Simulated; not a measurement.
# TiSe2 (model structure): what the settings do to the optical spectrum, part 2 of 2

How far do the settings move the optical read-outs of TiSe2 (model structure)? The structure is a model built here, which may or may not match a known phase.

unnamed code; DFT, PBE, plane-wave PAW, default files, scalar-relativistic, independent-particle optical response without local fields.

So far. Step 4 (Functional LDA): The static polarisability goes from 8.56 to 9.53 Å, the least direct gap goes from 0.932 to 0.840 eV, the onset goes from 0.932 to 0.840 eV and the strongest peak goes from 3.48 to 3.38 eV, at about the same cost. Step 5 (Sum at the mesh points, 26×26×1): The static polarisability stays at 8.56 Å and the least direct gap stays at 0.932 eV, in 58 % of the base run's time.

### Step 7. Hybrid HSE06

With a share of exact exchange the empty bands move up; the electron-hole attraction is still left out at this level.

This step: DFT, HSE06, plane-wave PAW, default files, scalar-relativistic, independent-particle optical response without local fields (unnamed code).

The input, input.yaml:

```yaml
crystal:
  lattice:
    - [3.4925349144, 1.12e-08, 0.0]
    - [5.2388023618, 3.0246239763, 0.0]
    - [0.0, 0.0, 18.24]
  atoms:
    - { symbol: Se, position: [0.0, 0.3333333333, 0.4112172899] }
    - { symbol: Se, position: [0.0, 0.3333333333, 0.5887827101] }
    - { symbol: Ti, position: [0.0, 0.0, 0.5] }
kpoints:
  mp_grid: { grid: [8, 8, 1] }
scf:
  occupations: { method: fixed }
  n_extra_bands: 16
hamiltonian:
  xc: hse06
  pseudopotentials: { kind: paw }
output:
  optics:
    e_range: [0, 15]
    de: 0.05
    sigma: 0.15
    nscf_kmesh: { grid: [12, 12, 1] }
    bands: scf
```

Started as:

```console
> dft run input.yaml --threads 4 --pin off --max-ram 8192MiB --backend cpu --events-out ev --progress --plain --runs-dir out
```

Numbers of over 12 decimals in the logs are rounded to 6 here.

What it wrote:

```text
scf.n_extra_bands = 16 over 22 filled bands (N_el = 44.0): the run solves 38 bands
Engine: dft, x86_64-unknown-linux-gnu
Pseudopotentials: kind: paw
Pseudopotential: Se, paw, valence charge 16, recommended cutoff 420 eV (normal), Se.paw
Pseudopotential: Ti, paw, valence charge 12, recommended cutoff 420 eV (normal), Ti.paw
Functional definition: HSE06
  parameter a = 0.25
  parameter omega = 0.11/bohr
  exchange = pbe_x - a*pbe_x_sr(omega) + a*exact_x_sr(omega)
  correlation = pbe_c
davidson cushion auto → on  (no smearing: the cushion is to keep the highest requested band from converging to the state above it; pin scf.eigensolver.cushion to override)
Crystal: 3 atoms, lattice volume = 192.680 Å³
Basis set: ecut = 420 eV, 3727 PW (Γ)
Bands: 38, of which v1, the nominal top of the filled ones, is band 22 counted from 1 (21 counted from 0)
Symmetry: 12 space group operations
Space group: P-6m2 (ITA 187), of the structure as read, at distance tolerance 5.8e-5 Å
k-points: 10 of 64 (time reversal used)
Non-local potential: Se, projectors of the file, l = 0: 2, l = 1: 2, l = 2: 3, l = 3: 1
Non-local potential: Ti, projectors of the file, l = 0: 3, l = 1: 2, l = 2: 3, l = 3: 1
PAW form: soft (Blöchl's): semilocal exchange-correlation on the pseudo side does not see the compensation charge
PAW frozen core: Se, regenerated for the run's functional, and the local potential with it (the file was generated under x = pbe(κ = 0.804, μ = 0.219515), c = pbe(β = 0.066725))
PAW frozen core: Ti, regenerated for the run's functional, and the local potential with it (the file was generated under x = pbe(κ = 0.804, μ = 0.219515), c = pbe(β = 0.066725))
PAW one-centre angular grid: Se, 590 points (default); XC on 64 Gauss nodes
PAW one-centre angular grid: Ti, 590 points (default); XC on 64 Gauss nodes
Initial density: superposition of atomic densities (neutral atoms: chi_scale 0, normalization atom), corrected by the library's trained network
Initial wavefunctions: pseudopotential atomic-orbital guess
Functional: x = pbe(κ = 0.804, μ = 0.219515), c = pbe(β = 0.066725), warm-up for x = pbe(κ = 0.804, μ = 0.219515) + 0.25 (exact − pbe) at short range (hse, ω = 0.207870 Å⁻¹), c = pbe(β = 0.066725); HSE06 as pw.x's `hse` composes it (authors' and Libxc's form: `xc: wpbeh`)
SCF iter   1: F=—  HF=-13440.834531 eV  |F-HF|=—  |Δ(HF+E_count)|=         —  Δρ=3.86e-3  dr2=4.91e-2  ethr=1.77e-3  ⟨swp⟩=10.7  Hψ=2031  notcnv=0
preconditioner: auto → none  [insulator: Δε(μ)=0.635 eV  Ē_g=11.523 eV  n_scr=30 (ndim 8)  ℏωp=10.7 eV  f_vac=0.639]
SCF iter   2: F=—  HF=-13440.880429 eV  |F-HF|=—  |Δ(HF+E_count)|=   4.59e-2  Δρ=1.02e-2  dr2=4.83e-1  ethr=1.12e-4  ⟨swp⟩=4.1  Hψ=1113  notcnv=0
SCF iter   3: F=—  HF=-13440.835195 eV  |F-HF|=—  |Δ(HF+E_count)|=   4.52e-2  Δρ=2.42e-3  dr2=2.06e-2  ethr=1.12e-4  ⟨swp⟩=4.0  Hψ=1034  notcnv=0
[...]
SCF 2 stopped early in 10 iterations: F = -13443.452886 eV  dr2 = 5.24e-6
hybrid outer 1: dexx = +2.106e-2 eV, tail = 1.69e-4 eV
Exchange kernel: α = 0.2500, screened, ω = 0.2079 Å⁻¹, Wigner–Seitz truncation, v(0) = 1045.5676 eV·Å³, q-mesh 8×8×1, nearest image of the exchange supercell L = 18.24 Å, pair-density grid 24×24×125, without the augmentation charges, whose exchange is taken in its separable form by FFT convolution over the k-point mesh (the finest that the files' search goes to), smooth part of the exact exchange by density-matrix convolution
Frozen-core exchange: fock
[...]
preconditioner: auto → none  [insulator: Δε(μ)=1.476 eV  Ē_g=12.938 eV  n_scr=30 (ndim 8)  ℏωp=10.7 eV  f_vac=0.640]
[...]
SCF iter   3: F=—  HF=-13443.452960 eV  |F-HF|=—  |Δ(HF+E_count)|=   6.53e-7  Δρ=7.52e-6  dr2=5.25e-7  ethr=1.01e-10  ⟨swp⟩=3.4  Hψ=1880  notcnv=0
SCF iter   4: F=—  HF=-13443.452962 eV  |F-HF|=—  |Δ(HF+E_count)|=   1.94e-6  Δρ=1.39e-5  dr2=8.03e-7  ethr=1.01e-10  ⟨swp⟩=4.8  Hψ=1432  notcnv=0
SCF iter   5: F=—  HF=-13443.452962 eV  |F-HF|=—  |Δ(HF+E_count)|=   1.09e-7  Δρ=1.10e-6  dr2=1.15e-8  ethr=1.01e-10  ⟨swp⟩=4.0  Hψ=1113  notcnv=0
SCF iter   6: F=—  HF=-13443.452961 eV  |F-HF|=—  |Δ(HF+E_count)|=   1.07e-7  Δρ=2.67e-6  dr2=2.40e-8  ethr=2.94e-12  ⟨swp⟩=4.7  Hψ=1337  notcnv=0
SCF iter   7: F=-13443.452961 eV  HF=-13443.452961 eV  |F-HF|=1.82e-11  |Δ(HF+E_count)|=   3.81e-9  Δρ=1.08e-7  dr2=2.76e-10  ethr=2.94e-12  ⟨swp⟩=4.0  Hψ=1184  notcnv=0
SCF 3 stopped early in 7 iterations: F = -13443.452961 eV  dr2 = 2.76e-10
  greatest PAW one-centre occupation: 1.000 electrons in one spin orbital (limit 2), on the Se atom at site 0 (counted from 0), in its partial waves of l = 2
hybrid outer 2: dexx = +1.798e-6 eV, tail = 5.17e-8 eV, Δε = 2.79e-3 eV (about 8.45e-5 eV left of the loop's levels)
Exchange kernel: α = 0.2500, screened, ω = 0.2079 Å⁻¹, Wigner–Seitz truncation, v(0) = 1045.5676 eV·Å³, q-mesh 8×8×1, nearest image of the exchange supercell L = 18.24 Å, pair-density grid 24×24×125, without the augmentation charges, whose exchange is taken in its separable form by FFT convolution over the k-point mesh (the finest that the files' search goes to), smooth part of the exact exchange by density-matrix convolution
Frozen-core exchange: fock
SCF iter   1: F=—  HF=-13443.452961 eV  |F-HF|=—  |Δ(HF+E_count)|=         —  Δρ=1.31e-6  dr2=6.04e-9  ethr=5.88e-10  ⟨swp⟩=3.4  Hψ=865  notcnv=0
preconditioner: auto → none  [insulator: Δε(μ)=1.477 eV  Ē_g=12.938 eV  n_scr=30 (ndim 8)  ℏωp=10.7 eV  f_vac=0.640]
iter 2 solved again at ethr=1.00e-12 eV; its pass at ethr=1.26e-11 eV (dr2=4.86e-11 eV) is discarded
SCF iter   2: F=—  HF=-13443.452961 eV  |F-HF|=—  |Δ(HF+E_count)|=  1.20e-10  Δρ=2.71e-7  dr2=1.77e-10  ethr=1.19e-12 (applied; sched 1.00e-12)  ⟨swp⟩=2.2  Hψ=1959  notcnv=0
SCF iter   3: F=—  HF=-13443.452961 eV  |F-HF|=—  |Δ(HF+E_count)|=   2.78e-8  Δρ=1.66e-7  dr2=7.79e-11  ethr=1.48e-12 (applied; sched 1.00e-12)  ⟨swp⟩=4.1  Hψ=1032  notcnv=0
SCF iter   4: F=-13443.452961 eV  HF=-13443.452961 eV  |F-HF|=3.64e-11  |Δ(HF+E_count)|=  2.00e-11  Δρ=2.18e-8  dr2=5.16e-12  ethr=1.18e-12 (applied; sched 1.00e-12)  ⟨swp⟩=2.0  Hψ=840  notcnv=0
SCF 4 converged in 4 iterations: F = -13443.452961 eV  dr2 = 5.16e-12
hybrid outer 3: dexx = +1.219e-9 eV, tail = 5.94e-11 eV, Δε = 1.05e-4 eV (about 7.16e-6 eV left of the loop's levels)
NSCF: frozen V_eff on 19 k-points
```

Elapsed: 18 min, on 4 threads of AMD EPYC 7R13 (Zen 3), shared host; peak memory 3.6 GiB.

The run was cut off at the time limit after its SCF cycle had converged; no result of it is taken.

### Step 8. Open boundary along the normal

A sheet's results per area should not hang on the cell's height; this step tests that.

This step: DFT, PBE, plane-wave PAW, default files, scalar-relativistic, independent-particle optical response without local fields (unnamed code).

The input, input.yaml:

```yaml
crystal:
  lattice:
    - [3.4925349144, 1.12e-08, 0.0]
    - [5.2388023618, 3.0246239763, 0.0]
    - [0.0, 0.0, 18.24]
  atoms:
    - { symbol: Se, position: [0.0, 0.3333333333, 0.4112172899] }
    - { symbol: Se, position: [0.0, 0.3333333333, 0.5887827101] }
    - { symbol: Ti, position: [0.0, 0.0, 0.5] }
  periodic: [true, true, false]
kpoints:
  mp_grid: { grid: [15, 15, 1] }
scf:
  occupations: { method: fixed }
hamiltonian:
  xc: pbe
  pseudopotentials: { kind: paw }
output:
  optics:
    e_range: [0, 15]
    de: 0.05
    sigma: 0.1
    nscf_kmesh: { grid: [27, 27, 1] }
    bands: { spectra_wanted_up_to: 15 }
```

What it wrote:

```text
[...]
Crystal: 3 atoms, lattice volume = 319.840 Å³
Basis set: ecut = 420 eV, 6227 PW (Γ)
Bands: 27, of which v1, the nominal top of the filled ones, is band 22 counted from 1 (21 counted from 0)
[...]
k-points: 27 of 225 (time reversal used)
[...]
SCF 1 converged in 12 iterations: F = -13440.834469 eV  dr2 = 1.02e-12
[...]
SCF converged after 12 iterations
Free energy (F): -13440.834469 eV
[...]
Fermi energy:    -6.168345 eV
[...]
(head of the table of spectra)
# eps_inf(xx yy zz) = 4.553364 4.553364 2.989766
# eps_inf_bands = all
# eps_inf_summed_bands(xx yy zz) = 4.542421 4.542421 2.979282
# eps_inf_completed(xx yy zz) = 4.553364 4.553364 2.989766
# k_sum = mesh_cells
# eps2_relative_error = 0.0007
# eps_inf_relative_error = 0.0038
# f_sum_n_eff(xx yy zz) = 19.292219 19.292219 19.332258 of n_electrons = 44.000000
# f_sum_n_eff_momentum_only(xx yy zz) = 17.170343 17.170343 17.162742
# n_bands = 75
# n_bands_set_by = photon_energy
# valid_up_to_ev = 20.981620
# evaluated_top_ev = 80.350000
# all_electron_strengths = true
# band_completion = completed
# lanczos_steps = 6
# wanted_up_to_ev = 15.000000
# change_inside_cells = 0.0001 (estimated)
```

It took 97 s on 4 threads; peak memory 2.4 GiB; 6.1 min of CPU time.

This step gave:

* static polarisability along x: 8.562 Å
* onset (0.5 % absorbance, or the direct gap if higher): 0.9323 eV
* strongest absorbance peak: 3.479 eV
* peak absorbance: 21.13 %
* least direct gap on the mesh: 0.9323 eV
* bands summed: 75
* spectra valid up to: 20.98 eV
* electrons in the f-sum: 19.29

The absorbance of the free sheet has structure finer than the step of the table below, so its rows give means over 1 eV, whole bins alone (the curve runs from 0 to 15 eV). Peaks (eV: height): base run 1.0: 8.76, 3.5: 21.1, 5.1: 14.7, 7.1: 5.84, 8.7: 16.3, 9.2: 14.6, 11.3: 13.1; open boundary along the normal 1.0: 8.76, 3.5: 21.1, 5.1: 14.7, 7.2: 5.61, 8.7: 15.6, 11.4: 14.5, 12.7: 9.57.

The runs together. Table of absorbance of the free sheet by photon energy; means over each step:

```csv
photon energy (eV),base run (%),open boundary along the normal (%)
1,3.76,3.76
2,2.18,2.18
3,14.4,14.4
4,14.6,14.6
5,10.6,10.6
6,3.55,3.56
7,3.82,3.76
8,8.83,8.95
9,14.2,14.1
10,12.8,12.8
11,9.61,10.0
12,8.77,8.33
13,7.13,7.27
14,5.83,5.76
```

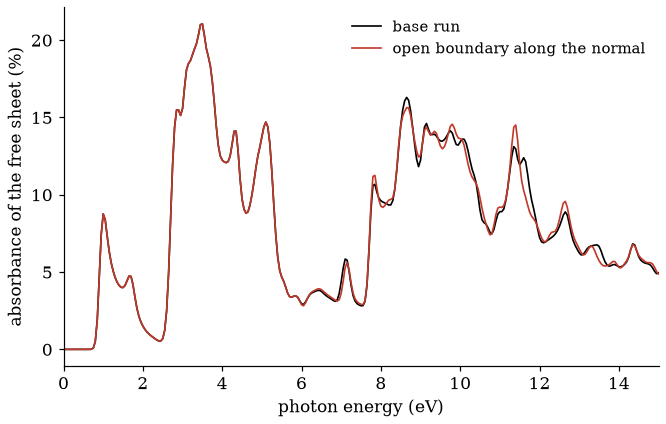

Absorbance of the free sheet against photon energy.

The static polarisability stays at 8.56 Å, the least direct gap stays at 0.932 eV, the onset stays at 0.932 eV and the strongest peak stays at 3.48 eV, at 1.9 times the base run's time.

### Step 9. The ladder

Missteps, static runs and runs along another axis are left out of this table.

Times are for 4 threads of AMD EPYC 7R13 (Zen 3), shared host. Results by setting:

```csv
no.,run,static polarisability along x (Å),least direct gap on the mesh (eV),time,memory (GiB)
1,spectrum,8.562,0.9323,50 s,1.7
2,functional LDA,9.533,0.8402,49 s,1.7
3,"sum at the mesh points, 26×26×1 (k not converged)",8.564,0.9320,29 s,1.3
4,open boundary along the normal,8.562,0.9323,97 s,2.4
```

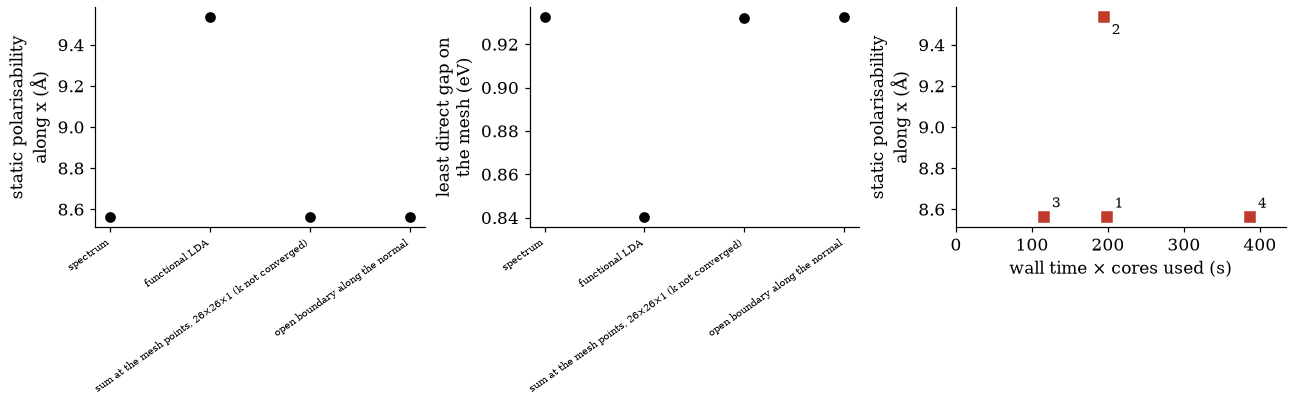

The series as plots; the last panel sets the first result against cost, with the runs numbered as in the table.

### Step 10. Results

```
static polarisability along x                         : 8.56 Å
onset (0.5 % absorbance, or the direct gap if higher) : 0.932 eV
strongest absorbance peak                             : 3.48 eV
peak absorbance                                       : 21.1 %
```

The static polarisability, missteps apart, moves most in “functional LDA” (+11 %). It changes by under 1 % in “sum at the mesh points, 26×26×1” and “open boundary along the normal”. Lines 0.1 eV wide carry a tail of absorption under the direct gap, past the threshold already at 0.80 eV. Across the runs of step 9 the static polarisability along x runs from 8.56 Å (open boundary along the normal) to 9.53 Å (functional LDA), while the wall time spans a factor of 3.3. Excitons and phonon-assisted transitions are missing, and so are local fields; PBE gaps are as a rule too small, which pulls the onset down and the polarisability up. In the base run ε includes the program's bounded estimate of what the bands above those summed add. In the base run the cell is 18.2 Å high, and the in-plane polarisability is (ε − 1) times that height over 4π; a run in another cell uses its own height. Besides steps told in other documents, this task had 1 step that the program refused or didn't finish and 1 step that ran out of time; those not told in a step above aren't shown.

[Logs are printed without paths, hosts, clocks, repeated set-up lines and the standing remarks that a program may print on its own settings, such as how far it seeks lower states.]

[Hosts, paths, dates, database ids (printed as entryN), source tags and the programs' standing remarks are cut or masked in the printed files.]
